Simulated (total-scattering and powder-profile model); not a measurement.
# How small crystallites broaden the lines of ZnCo₃C

ZnCo₃C, cubic, space group Pm3̄m (No. 221), with a = 3.727 Å (computed by DFT). The lines were simulated for Co Kα₁ and Kα₂ radiation with everything equal but the crystallites: large ones, ones of 8 nm and 5 nm, and ones with a microstrain of 0.4 %. The left panel shows the shape that the simulation gives one line, without its neighbours; the right one shows the widths of all lines. All widths are those of the Kα₁ line alone; the Kα₂ line beside it widens the peak that is measured.

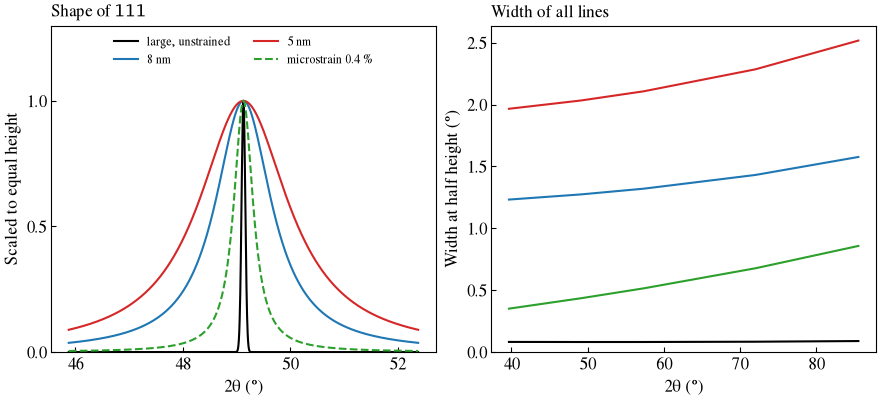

(111) at 49.1° is 0.081° wide for large, unstrained crystallites, which is the instrument's share, and 2.033° for crystallites of 5 nm. Scherrer's formula D = 0.9λ/(β cos θ), with the difference of 1.952° as β, gives 5.2 nm, close to the 5 nm put in. Microstrain, a spread of the lattice constants, broadens lines by 4ε tan θ and so acts most at high angles (0.351° to 0.858° wide over this range at 0.4 %), while the size broadens them by 1/cos θ, nearly evenly at low angles. That difference tells the two apart. Whether ZnCo₃C takes this structure at room conditions isn't tested here.
